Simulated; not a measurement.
**AlBSi (singlet): from Hartree-Fock to the top rungs, cc-pVDZ**

Aim: climb from Hartree-Fock through coupled cluster and multireference methods for AlBSi (singlet) at one geometry and basis, and see what each rung misses.

Method: cc-pVDZ, core rule «outside noble gas», up to 11 orbitals frozen; program: unnamed code, Gaussian basis.

The runs, in order: UHF; CCSD(T) on RHF; CCSD(T) on UHF; BCCD(T) on RHF; CISD; CCSDT(Q) on RHF; CCSDT(Q) on UHF; CASSCF and MRCISD+Q, 8 electrons in 8 orbitals; CASSCF and NEVPT2, 8 electrons in 8 orbitals.

21 further runs of the same task are left out: 10 that didn't finish, 11 set aside as unsound or not needed.

## 1. The geometry

The geometry is a PBE0/def2-TZVP stationary point (not a proven minimum) of the parent state, kept for this charge and spin.

3 atoms, charge 0, spin multiplicity 1.

Atoms are counted from 1 here; the program's logs count them from 0.

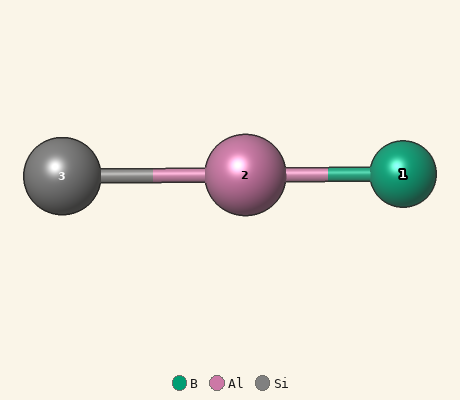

The geometry (boron teal, aluminium pink, silicon grey); atoms are numbered from 1 in the order of the file.

In the tables R marks a restricted determinant and U an unrestricted one; 'frontier' is the active space of 8 electrons in 8 orbitals; energies count from the table's Hartree-Fock row.

## 2. UHF

Input file in.yaml:

```yaml
crystal:
  periodic: [false, false, false]
  atoms:
    - {symbol: B, position_ang: [0.000000, 0.000000, -2.147800]}
    - {symbol: Al, position_ang: [0.000000, 0.000000, -0.109600]}
    - {symbol: Si, position_ang: [0.000000, 0.000000, 2.257400]}
basis:
  gaussian: {orbitals: cc-pVDZ}
magnetization: {spin_polarized: true, initial_magnetization: 0}
hamiltonian: {xc: hf}
output: {orbitals: {seedname: orbitals}}
```

Launch:

```
> dft run in.yaml --threads 1 --pin off --events-out ev --progress --plain --max-ram 2393MiB
```

Output, cut to the lines that bear on the results:

```text
Functional definition: HF
  name "HF"
  cite "Fock, Z. Phys. 61, 126 (1930) doi:10.1007/BF01340294"
  parent pbe
[...]
500 factors; integrals over basis functions are off by at most 8.6e-4 eV
[...]
mean field -15111.58712029 eV, -555.3405836692 hartree, gradient 3.8e-6 eV, S^2 2.007327; 12 other end points of the search recorded, 0 dependent functions left out
reference -15111.58712029 eV, -555.3405836692 hartree; 16, 16 occupied and 34, 34 virtual orbitals, 500 factors
Total energy: -15111.58712029 eV, -555.3405836692 hartree
```

Run time: 4.1 s. Hardware: 1 thread of AMD EPYC 9R45, shared host.

From the report: ⟨S²⟩ of the determinant 2.007 (pure singlet: 0.00). The determinant is far from a pure spin state, so its energy mixes those of several spin states (harmless only where they are near-degenerate, as at dissociation).

The unrestricted solution breaks the spin symmetry, so the restricted determinant is unstable here.

## 3. CCSD(T) on RHF

Changes to in.yaml since step 2:

```diff
@@ -8,4 +8,4 @@
   gaussian: {orbitals: cc-pVDZ}
-magnetization: {spin_polarized: true, initial_magnetization: 0}
-hamiltonian: {xc: hf}
-output: {orbitals: {seedname: orbitals}}
+magnetization: {spin_polarized: false}
+correlation: {method: ccsd_t, electrons: outside_noble_gas}
+output: {forces: true}
```

Launched as before.

Output, cut to the lines that bear on the results:

```text
Functional definition: HF
  name "HF"
  cite "Fock, Z. Phys. 61, 126 (1930) doi:10.1007/BF01340294"
  parent pbe
[...]
500 factors; integrals over basis functions are off by at most 8.6e-4 eV
[...]
mean field -15109.42686081 eV, -555.2611955974 hartree, gradient 1.6e-6 eV, S^2 0.000000; 11 other end points of the search recorded, 0 dependent functions left out; unrestricted orbitals would lower it
determinant -15109.42686081 eV, -555.2611955974 hartree, with singles and doubles -15115.73072023 eV, -555.4928581583 hartree
determinant -15107.74196600 eV, -555.1992768551 hartree, with singles and doubles -15114.89527307 eV, -555.4621560415 hartree
determinant -15107.03520354 eV, -555.1733038138 hartree, with singles and doubles -15113.45469205 eV, -555.4092156655 hartree
determinant -15106.34253988 eV, -555.1478488939 hartree, with singles and doubles -15115.14553183 eV, -555.4713528810 hartree
[...]
unrestricted determinant -15111.58712028 eV, -555.3405836688 hartree, S^2 2.0073
11 core orbitals not correlated: weight in the atoms' cores, before any rotation towards them, 1.000 or more for the frozen orbitals, at most 0.000 for the correlated occupied ones
reference -15109.42686081 eV, -555.2611955974 hartree; 5, 5 occupied and 34, 34 virtual orbitals, 500 factors
second order -4.79334370 eV of doubles, -0.00000000 eV of singles
cycle   1  -6.30354388 eV  change    3.2e-4 eV  update   6.1e-3
[...]
cycle  17  -6.30852944 eV  change   -1.2e-6 eV  update   6.5e-7
perturbative correction -0.38516036 eV, -0.0141543822 hartree
[...]
Total energy: -15116.12055061 eV, -555.5071841604 hartree
Atom 0 at     0.000000     0.000000    -2.147800 Å, force    -0.000000     0.000000    -2.686650 eV/Å
Atom 1 at     0.000000     0.000000    -0.109600 Å, force     0.000000    -0.000000     1.754038 eV/Å
Atom 2 at     0.000000     0.000000     2.257400 Å, force    -0.000000    -0.000000     0.932612 eV/Å
Dipole moment:     0.000000     0.000000     0.369274 e Å
```

Wall time 6.5 s (1 thread of AMD EPYC 9R45, shared host).

From the report: correlation -6.6937 eV; T1 0.048; largest double amplitude 0.18.

## 4. CCSD(T) on UHF

Changes to in.yaml since step 3:

```diff
@@ -8,3 +8,3 @@
   gaussian: {orbitals: cc-pVDZ}
-magnetization: {spin_polarized: false}
+magnetization: {spin_polarized: true, initial_magnetization: 0}
 correlation: {method: ccsd_t, electrons: outside_noble_gas}
```

The command is unchanged.

Output, cut to the lines that bear on the results:

```text
Functional definition: HF
  name "HF"
  cite "Fock, Z. Phys. 61, 126 (1930) doi:10.1007/BF01340294"
  parent pbe
[...]
500 factors; integrals over basis functions are off by at most 8.6e-4 eV
[...]
mean field -15111.58712029 eV, -555.3405836692 hartree, gradient 3.4e-6 eV, S^2 2.007327; 43 other end points of the search recorded, 0 dependent functions left out
determinant -15111.58712029 eV, -555.3405836692 hartree, with singles and doubles -15116.59038648 eV, -555.5244503101 hartree
determinant -15111.33163645 eV, -555.3311948112 hartree, with singles and doubles -15116.23755137 eV, -555.5114838591 hartree
determinant -15110.95774545 eV, -555.3174545704 hartree, with singles and doubles -15116.19499498 eV, -555.5099199406 hartree
determinant -15110.84542666 eV, -555.3133269310 hartree, with singles and doubles -15116.17002580 eV, -555.5090023402 hartree
[...]
11 core orbitals not correlated: weight in the atoms' cores, before any rotation towards them, 1.000 or more for the frozen orbitals, at most 0.000 for the correlated occupied ones
reference -15111.58712029 eV, -555.3405836692 hartree; 5, 5 occupied and 34, 34 virtual orbitals, 500 factors
second order -3.80994096 eV of doubles, -0.00000000 eV of singles
cycle   1  -5.01303337 eV  change   -3.6e-6 eV  update   6.5e-6
[...]
cycle   7  -5.01303233 eV  change   3.0e-11 eV  update   2.4e-7
perturbative correction -0.28296564 eV, -0.0103987956 hartree
[...]
Total energy: -15116.88311827 eV, -555.5352080050 hartree
Atom 0 at     0.000000     0.000000    -2.147800 Å, force    -0.000000     0.000000    -1.007472 eV/Å
Atom 1 at     0.000000     0.000000    -0.109600 Å, force    -0.000000    -0.000000     0.809467 eV/Å
Atom 2 at     0.000000     0.000000     2.257400 Å, force     0.000000     0.000000     0.198005 eV/Å
Dipole moment:    -0.000000     0.000000    -0.141497 e Å
```

Run time: 31 s. Hardware: 1 thread of AMD EPYC 9R45, shared host.

From the report: ⟨S²⟩ of the determinant 2.007 (pure singlet: 0.00); correlation -5.2960 eV; T1 0.050; largest double amplitude 0.07. The determinant is far from a pure spin state, so its energy mixes those of several spin states (harmless only where they are near-degenerate, as at dissociation).

## 5. BCCD(T) on RHF

Changes to in.yaml since step 4:

```diff
@@ -8,4 +8,3 @@
   gaussian: {orbitals: cc-pVDZ}
-magnetization: {spin_polarized: true, initial_magnetization: 0}
-correlation: {method: ccsd_t, electrons: outside_noble_gas}
-output: {forces: true}
+magnetization: {spin_polarized: false}
+correlation: {method: bccd_t, electrons: outside_noble_gas}
```

The command is unchanged.

Output, cut to the lines that bear on the results:

```text
Functional definition: HF
  name "HF"
  cite "Fock, Z. Phys. 61, 126 (1930) doi:10.1007/BF01340294"
  parent pbe
[...]
500 factors; integrals over basis functions are off by at most 8.6e-4 eV
[...]
mean field -15109.42686081 eV, -555.2611955974 hartree, gradient 1.6e-6 eV, S^2 0.000000; 11 other end points of the search recorded, 0 dependent functions left out; unrestricted orbitals would lower it
determinant -15109.42686081 eV, -555.2611955974 hartree, with singles and doubles -15115.73072023 eV, -555.4928581583 hartree
determinant -15107.74196600 eV, -555.1992768551 hartree, with singles and doubles -15114.89527307 eV, -555.4621560415 hartree
determinant -15107.03520354 eV, -555.1733038138 hartree, with singles and doubles -15113.45469205 eV, -555.4092156655 hartree
determinant -15106.34253988 eV, -555.1478488939 hartree, with singles and doubles -15115.14553183 eV, -555.4713528810 hartree
[...]
unrestricted determinant -15111.58712028 eV, -555.3405836688 hartree, S^2 2.0073
11 core orbitals not correlated: weight in the atoms' cores, before any rotation towards them, 1.000 or more for the frozen orbitals, at most 0.000 for the correlated occupied ones
reference -15109.42686081 eV, -555.2611955974 hartree; 5, 5 occupied and 34, 34 virtual orbitals, 500 factors
second order -4.79334370 eV of doubles, -0.00000000 eV of singles
cycle   1  -6.27839885 eV  change    2.5e-2 eV  update   3.5e-2
[...]
cycle  14  -6.27572174 eV  change   -9.3e-6 eV  update   9.4e-6
perturbative correction -0.41844560 eV, -0.0153775922 hartree
Total energy: -15116.12102815 eV, -555.5072017096 hartree
```

Run time: 6 s. Hardware: 1 thread of AMD EPYC 9R45, shared host.

From the report: correlation -6.6942 eV; largest double amplitude 0.19.

## 6. CISD

Changes to in.yaml since step 5:

```diff
@@ -8,3 +8,2 @@
   gaussian: {orbitals: cc-pVDZ}
-magnetization: {spin_polarized: false}
-correlation: {method: bccd_t, electrons: outside_noble_gas}
+correlation: {active_space: {ras: {orbitals: [5, 0, 34], electrons: 10, max_holes: 2, max_particles: 2}, fixed_orbitals: true}}
```

Launched as before.

Output, cut to the lines that bear on the results:

```text
Functional definition: HF
  name "HF"
  cite "Fock, Z. Phys. 61, 126 (1930) doi:10.1007/BF01340294"
  parent pbe
[...]
500 factors; integrals over basis functions are off by at most 8.6e-4 eV
[...]
mean field -15109.42686081 eV, -555.2611955974 hartree, gradient 1.6e-6 eV, S^2 0.000000; 12 other end points of the search recorded, 0 dependent functions left out
reference -15109.42686081 eV, -555.2611955974 hartree; 16, 16 occupied and 34, 34 virtual orbitals, 500 factors
state -15114.87087258 eV, -555.4612593398 hartree
Total energy: -15114.87087258 eV, -555.4612593398 hartree
```

Wall time 1.6 s (1 thread of AMD EPYC 9R45, shared host).

From the report: 11,311 determinants.

[end of part 1 of 2]
